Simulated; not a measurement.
# C₃H₁₀Si₂: one molecule under many settings, part 2 of 2

Gaussian basis; the settings change from run to run.

## (6) wB97/def2-mTZVP

Options: atoms shaken by 0.03 Å, density fitting with def2-universal-jkfit, the search for lower states set to full.

Input file in.yaml:

```yaml
crystal:
  periodic: [false, false, false]
  atoms:
    - {symbol: Si, position_ang: [-1.211696, 1.331927, 0.668491]}
    - {symbol: C, position_ang: [0.202968, 0.592094, -0.389255]}
    - {symbol: C, position_ang: [1.226542, 0.039153, 0.486753]}
    - {symbol: Si, position_ang: [0.564166, -1.738276, 0.081778]}
    - {symbol: C, position_ang: [-0.247801, -0.615736, -1.226823]}
    - {symbol: H, position_ang: [-0.705658, 2.481381, 1.501323]}
    - {symbol: H, position_ang: [-2.291905, 1.860448, -0.230662]}
    - {symbol: H, position_ang: [-1.798345, 0.357044, 1.571988]}
    - {symbol: H, position_ang: [0.566750, 1.375378, -1.075243]}
    - {symbol: H, position_ang: [2.315391, 0.155840, 0.056381]}
    - {symbol: H, position_ang: [1.354898, 0.289407, 1.504938]}
    - {symbol: H, position_ang: [1.560244, -2.728431, -0.364242]}
    - {symbol: H, position_ang: [-0.297028, -2.284314, 1.114286]}
    - {symbol: H, position_ang: [0.194682, -0.700474, -2.205232]}
    - {symbol: H, position_ang: [-1.398029, -0.714094, -1.315136]}
basis:
  gaussian: {orbitals: def2-mTZVP, fitting: {mean_field: def2-universal-jkfit}}
hamiltonian: {xc: {name: wB97}}
scf: {lower_state_search: full}
output: {forces: true}
```

Run with:

```sh
> dft run in.yaml --threads 4 --pin off --events-out ev --progress --plain --max-ram 10444MiB
```

What it wrote, cut to the lines that bear on the results:

```text
Functional definition: wB97
  name "wB97"
  cite "Chai & Head-Gordon, J. Chem. Phys. 128, 084106 (2008) doi:10.1063/1.2834918"
  cite "Becke, J. Chem. Phys. 107, 8554 (1997) doi:10.1063/1.475007"
[...]
  # The coefficients of nought are those of the uniform gas.
[...]
      + integral(e_c_pw_opposite_spin*poly(b97_u_opposite, 1, cos1, cos2, cos3, cos4))
661 factors; integrals over basis functions are off by at most 6.1e-1 eV
661 factors; integrals over basis functions are off by at most 2.8e-6 eV
[...]
mean field -19027.89181217 eV, -699.2621265289 hartree, gradient 2.6e-5 eV, S^2 0.000000; 0 other end points of the search recorded, 0 dependent functions left out
[...]
reference -19027.89179857 eV, -699.2621260290 hartree; 28, 28 occupied and 103, 103 virtual orbitals, 661 factors
Total energy: -19027.89179857 eV, -699.2621260290 hartree
[...]
Atom 5 at    -0.705658     2.481381     1.501323 Å, force    -0.059582    -0.326950    -0.206807 eV/Å
Atom 6 at    -2.291905     1.860448    -0.230662 Å, force     0.144183    -0.133428     0.192104 eV/Å
Atom 7 at    -1.798345     0.357044     1.571988 Å, force    -0.164985    -0.550698     0.333800 eV/Å
Atom 8 at     0.566750     1.375378    -1.075243 Å, force    -0.078941     0.120508     0.398339 eV/Å
Atom 9 at     2.315391     0.155840     0.056381 Å, force    -1.932662    -0.278668     0.578070 eV/Å
Atom 10 at     1.354898     0.289407     1.504938 Å, force    -0.320677     0.787592     1.291428 eV/Å
Atom 11 at     1.560244    -2.728431    -0.364242 Å, force     0.033162    -0.282624    -0.024388 eV/Å
Atom 12 at    -0.297028    -2.284314     1.114286 Å, force    -0.445281    -0.355417     0.357279 eV/Å
Atom 13 at     0.194682    -0.700474    -2.205232 Å, force     0.179035     0.151226    -0.457094 eV/Å
Atom 14 at    -1.398029    -0.714094    -1.315136 Å, force     1.775199     0.099186    -0.197197 eV/Å
Dipole moment:     0.104508    -0.097520    -0.090746 e Å
```

Run time: 3.3 s. Hardware: 4 threads of Intel Xeon Platinum 8488C, shared host.

Largest force 5.179 eV/Å, dipole 0.81 D.

## (7) CAM-B3LYP/6-31++G**

This run has a grid of angular degree 23.

Input file in.yaml:

```yaml
crystal:
  periodic: [false, false, false]
  atoms:
    - {symbol: Si, position_ang: [-1.218526, 1.362097, 0.637959]}
    - {symbol: C, position_ang: [0.164909, 0.631553, -0.398859]}
    - {symbol: C, position_ang: [1.305944, 0.023315, 0.482987]}
    - {symbol: Si, position_ang: [0.603222, -1.675246, 0.065582]}
    - {symbol: C, position_ang: [-0.303237, -0.623146, -1.208950]}
    - {symbol: H, position_ang: [-0.713686, 2.495874, 1.459846]}
    - {symbol: H, position_ang: [-2.325403, 1.844379, -0.232669]}
    - {symbol: H, position_ang: [-1.761022, 0.321098, 1.555231]}
    - {symbol: H, position_ang: [0.529695, 1.431932, -1.051607]}
    - {symbol: H, position_ang: [2.289759, 0.185284, 0.035730]}
    - {symbol: H, position_ang: [1.350287, 0.358635, 1.520412]}
    - {symbol: H, position_ang: [1.533017, -2.737135, -0.412758]}
    - {symbol: H, position_ang: [-0.267265, -2.265465, 1.118633]}
    - {symbol: H, position_ang: [0.169820, -0.666353, -2.193076]}
    - {symbol: H, position_ang: [-1.379315, -0.737522, -1.349159]}
basis:
  gaussian: {orbitals: "6-31++G**", final_grid: {core_spheres: 8, valence_spheres: 7, degree: 23}}
hamiltonian: {xc: {name: CAM-B3LYP}}
output: {forces: true}
```

Launched as before.

What it wrote, cut to the lines that bear on the results:

```text
Functional definition: CAM-B3LYP
  name "CAM-B3LYP"
  cite "Yanai, Tew & Handy, Chem. Phys. Lett. 393, 51 (2004) doi:10.1016/j.cplett.2004.06.011"
  cite "Iikura, Tsuneda, Yanai & Hirao, J. Chem. Phys. 115, 3540 (2001) doi:10.1063/1.1383587"
  cite "Becke, Phys. Rev. A 38, 3098 (1988) doi:10.1103/PhysRevA.38.3098"
  cite "Lee, Yang & Parr, Phys. Rev. B 37, 785 (1988) doi:10.1103/PhysRevB.37.785"
  cite "Vosko, Wilk & Nusair, Can. J. Phys. 58, 1200 (1980) doi:10.1139/p80-159"
[...]
  # Exact exchange under (alpha + beta erf(omega r))/r, Becke's under what is left of 1/r.
[...]
1461 factors; integrals over basis functions are off by at most 7.6e-4 eV
513 factors; integrals over basis functions are off by at most 2.5e-5 eV
[...]
mean field -19026.20897695 eV, -699.2002834752 hartree, gradient 3.2e-5 eV, S^2 0.000000; 0 other end points of the search recorded, 0 dependent functions left out
[...]
Atom 5 at    -0.713686     2.495874     1.459846 Å, force    -0.027834    -0.042992    -0.032162 eV/Å
Atom 6 at    -2.325403     1.844379    -0.232669 Å, force     0.041304    -0.013852     0.041438 eV/Å
Atom 7 at    -1.761022     0.321098     1.555231 Å, force     0.016978     0.059871    -0.039190 eV/Å
Atom 8 at     0.529695     1.431932    -1.051607 Å, force     0.028089     0.028496    -0.037636 eV/Å
Atom 9 at     2.289759     0.185284     0.035730 Å, force     0.053670     0.021417    -0.012348 eV/Å
Atom 10 at     1.350287     0.358635     1.520412 Å, force     0.011573     0.019987     0.055282 eV/Å
Atom 11 at     1.533017    -2.737135    -0.412758 Å, force    -0.036960     0.050299     0.015575 eV/Å
Atom 12 at    -0.267265    -2.265465     1.118633 Å, force     0.040555     0.024710    -0.047421 eV/Å
Atom 13 at     0.169820    -0.666353    -2.193076 Å, force     0.010332     0.004842    -0.057981 eV/Å
Atom 14 at    -1.379315    -0.737522    -1.349159 Å, force    -0.056335    -0.009078    -0.017456 eV/Å
Dipole moment:     0.129762     0.015162    -0.129079 e Å
```

Wall time 2.7 s (4 threads of Intel Xeon Platinum 8488C, shared host).

Largest force 0.405 eV/Å, dipole 0.88 D.

## (8) B97/def2-SVPD

in.yaml, as its differences from that of step 7:

```diff
@@ -19,4 +19,4 @@
 basis:
-  gaussian: {orbitals: "6-31++G**", final_grid: {core_spheres: 8, valence_spheres: 7, degree: 23}}
-hamiltonian: {xc: {name: CAM-B3LYP}}
+  gaussian: {orbitals: def2-SVPD}
+hamiltonian: {xc: {name: B97}}
 output: {forces: true}
```

Launched as before.

What it wrote, cut to the lines that bear on the results:

```text
Functional definition: B97
  name "B97"
  cite "Becke, J. Chem. Phys. 107, 8554 (1997) doi:10.1063/1.475007"
[...]
      + integral(e_c_pw_opposite_spin*poly(b97_u_opposite, cos0, cos1, cos2))
1621 factors; their error is unknown
[...]
mean field -19018.44642819 eV, -698.9150150698 hartree, gradient 1.8e-5 eV, S^2 0.000000; 0 other end points of the search recorded, 0 dependent functions left out
[...]
reference -19018.44646155 eV, -698.9150162959 hartree; 28, 28 occupied and 160, 160 virtual orbitals, 1621 factors
Total energy: -19018.44646155 eV, -698.9150162959 hartree
Atom 0 at    -1.218526     1.362097     0.637959 Å, force    -0.213636     0.173906     0.135322 eV/Å
Atom 1 at     0.164909     0.631553    -0.398859 Å, force    -0.035884     0.124141    -0.012742 eV/Å
Atom 2 at     1.305944     0.023315     0.482987 Å, force     0.116936     0.003139     0.095149 eV/Å
[...]
Atom 5 at    -0.713686     2.495874     1.459846 Å, force     0.030046     0.088304     0.067150 eV/Å
Atom 6 at    -2.325403     1.844379    -0.232669 Å, force    -0.090784     0.040692    -0.058732 eV/Å
Atom 7 at    -1.761022     0.321098     1.555231 Å, force    -0.049836    -0.065176     0.072505 eV/Å
Atom 8 at     0.529695     1.431932    -1.051607 Å, force     0.105609     0.226572    -0.187052 eV/Å
Atom 9 at     2.289759     0.185284     0.035730 Å, force     0.291561     0.062888    -0.119922 eV/Å
Atom 10 at     1.350287     0.358635     1.520412 Å, force     0.031236     0.099820     0.296258 eV/Å
Atom 11 at     1.533017    -2.737135    -0.412758 Å, force     0.067837    -0.068510    -0.038659 eV/Å
Atom 12 at    -0.267265    -2.265465     1.118633 Å, force    -0.062415    -0.042798     0.076249 eV/Å
Atom 13 at     0.169820    -0.666353    -2.193076 Å, force     0.123341    -0.003858    -0.296759 eV/Å
Atom 14 at    -1.379315    -0.737522    -1.349159 Å, force    -0.305868    -0.037311    -0.059416 eV/Å
Dipole moment:     0.130385     0.019906    -0.131496 e Å
```

It took 5.5 s on 4 threads of Intel Xeon Platinum 8488C, shared host; peak memory 0.62 GiB.

Largest force 0.551 eV/Å, dipole 0.89 D.

## (9) r2SCAN/STO-3G

in.yaml, as its differences from that of step 8:

```diff
@@ -19,4 +19,3 @@
 basis:
-  gaussian: {orbitals: def2-SVPD}
-hamiltonian: {xc: {name: B97}}
-output: {forces: true}
+  gaussian: {orbitals: STO-3G}
+hamiltonian: {xc: {name: r2SCAN}}
```

Same command.

What it wrote:

```text
Functional definition: r2SCAN
  name "r2SCAN"
  cite "Furness, Kaplan, Ning, Perdew & Sun, J. Phys. Chem. Lett. 11, 8208 (2020) doi:10.1021/acs.jpclett.0c02405"
  cite "Furness, Kaplan, Ning, Perdew & Sun, J. Phys. Chem. Lett. 11, 9248 (2020) doi:10.1021/acs.jpclett.0c03077"
  parent r2scan
  parameter k0 = 0.174
  parameter k1 = 0.065
  parameter a1 = 4.9479
  exchange = r2scan_x(k0 = k0, k1 = k1, a1 = a1)
  correlation = r2scan_c
547 factors; integrals over basis functions are off by at most 3.8e-5 eV
mean field evaluation 1: about -18804.0378 eV, gradient 2.2e1 eV
mean field evaluation 2: about -18804.3296 eV, gradient 1.9e1 eV
mean field evaluation 4: about -18805.5933 eV, gradient 4.7e-1 eV
mean field evaluation 8: about -18805.4844 eV, gradient 5.0e-3 eV
mean field -18805.48441664 eV, -691.0888054965 hartree, gradient 1.9e-5 eV, S^2 0.000000; 0 other end points of the search recorded, 0 dependent functions left out
reference -18805.48442430 eV, -691.0888057779 hartree; 28, 28 occupied and 15, 15 virtual orbitals, 547 factors
Total energy: -18805.48442430 eV, -691.0888057779 hartree
```

It took 0.85 s on 4 threads of Intel Xeon Platinum 8488C, shared host.

## (10) wB97X-V/def2-mTZVPP

Set apart from the defaults: unrestricted orbitals, atoms shaken by 0.03 Å, density fitting with cc-pVTZ-jkfit, a point charge of -1.00 e beside it, the search for lower states set to off.

Input file in.yaml:

```yaml
crystal:
  periodic: [false, false, false]
  atoms:
    - {symbol: Si, position_ang: [-1.239074, 1.356191, 0.637299]}
    - {symbol: C, position_ang: [0.167652, 0.653542, -0.433407]}
    - {symbol: C, position_ang: [1.249114, 0.060091, 0.463458]}
    - {symbol: Si, position_ang: [0.634588, -1.673470, 0.061866]}
    - {symbol: C, position_ang: [-0.302148, -0.614231, -1.211770]}
    - {symbol: H, position_ang: [-0.701266, 2.489424, 1.486812]}
    - {symbol: H, position_ang: [-2.371739, 1.830817, -0.208439]}
    - {symbol: H, position_ang: [-1.764006, 0.353964, 1.550787]}
    - {symbol: H, position_ang: [0.573697, 1.403599, -1.091231]}
    - {symbol: H, position_ang: [2.286262, 0.192505, 0.081341]}
    - {symbol: H, position_ang: [1.358040, 0.354492, 1.536979]}
    - {symbol: H, position_ang: [1.541296, -2.727917, -0.400512]}
    - {symbol: H, position_ang: [-0.310689, -2.254490, 1.099652]}
    - {symbol: H, position_ang: [0.151865, -0.685337, -2.195951]}
    - {symbol: H, position_ang: [-1.415668, -0.778207, -1.334459]}
basis:
  gaussian: {orbitals: def2-mTZVPP, fitting: {mean_field: cc-pVTZ-jkfit}, point_charges: [{charge: -1.00, position_ang: [7.285, 0.930, 0.718]}]}
magnetization: {spin_polarized: true, initial_magnetization: 0}
hamiltonian: {xc: {name: wB97X-V}}
scf: {lower_state_search: off}
```

Launched as before.

What it wrote, cut to the lines that bear on the results:

```text
Functional definition: wB97X-V
  name "wB97X-V"
  cite "Mardirossian & Head-Gordon, Phys. Chem. Chem. Phys. 16, 9904 (2014) doi:10.1039/C3CP54374A"
  cite "Becke, J. Chem. Phys. 107, 8554 (1997) doi:10.1063/1.475007"
  cite "Vydrov & Van Voorhis, J. Chem. Phys. 133, 244103 (2010) doi:10.1063/1.3521275"
[...]
      + integral(e_c_pw_opposite_spin*poly(b97_u_opposite, cos0, cos1)) + vv10(b, c)
[...]
779 factors; integrals over basis functions are off by at most 2.6e-1 eV
779 factors; integrals over basis functions are off by at most 4.3e-7 eV
[...]
mean field -19026.55692013 eV, -699.2130701514 hartree, gradient 3.2e-6 eV, S^2 0.000000; 0 other end points of the search recorded, 0 dependent functions left out
reference -19026.55691767 eV, -699.2130700607 hartree; 28, 28 occupied and 133, 133 virtual orbitals, 779 factors
Total energy: -19026.55691767 eV, -699.2130700607 hartree
Checks for a lower state left out: stability, starts, cluster_reference, orbital_swaps, neighbouring_geometries, increment
```

Run time: 4 s. Hardware: 4 threads of Intel Xeon Platinum 8488C, shared host.

⟨S²⟩ 0.000.

## (11) The runs in one table

```csv
level,charge,multiplicity,geometry,functions,energy (eV),time
wB97X-V/pcseg-2,0,1,shaken,298,-19017.902,11 s
r2SCAN50/def2-mTZVPP,0,1,relaxed,161,-19025.845,3.2 s
revPBE/6-31G*,0,1,shaken,103,-19011.740,0.6 s
wB97X/aug-cc-pVDZ,-1,2,relaxed,213,-19026.909,3.9 min
wB97/def2-mTZVP,0,1,shaken,131,-19027.892,3.3 s
CAM-B3LYP/6-31++G**,0,1,relaxed,163,-19026.209,2.7 s
B97/def2-SVPD,0,1,relaxed,188,-19018.446,5.5 s
r2SCAN/STO-3G,0,1,relaxed,43,-18805.484,0.85 s
wB97X-V/def2-mTZVPP,0,1,"shaken, point charge",161,-19026.557,4 s
```

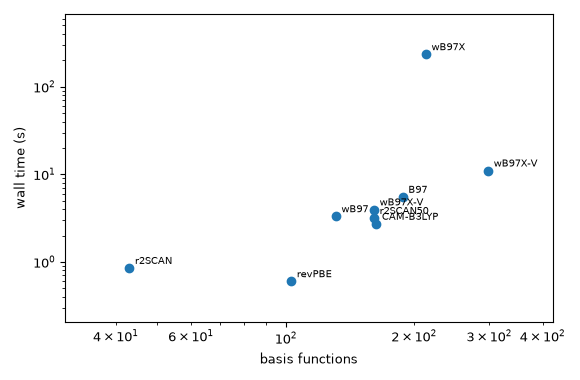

Wall time against the number of basis functions (shared host).

## (12) What came out

The summary covers parts 1 to 2.

```
                                         quantity                       value
                                             runs                           9
                                         quickest        revPBE/6-31G*, 0.6 s
                                          slowest  wB97X/aug-cc-pVDZ, 3.9 min
spread of total energies, same state and geometry                    220.7 eV
                  dipole, same state and geometry              0.85 to 0.89 D
```

Run time spans a factor of 390, from revPBE/6-31G* to wB97X/aug-cc-pVDZ. The jobs differ in tasks and options as well as level. Total energies at one charge and spin differ by 221 eV between levels, so only differences within one level mean anything. At the PBE0-D4/def2-TZVP geometry and in the same state, the sound runs without point charges leave forces up to 0.55 eV/Å (B97/def2-SVPD), against 18.5 eV/Å where the atoms were moved. At that geometry and state the dipole changes by 5 % between the lowest and highest value.
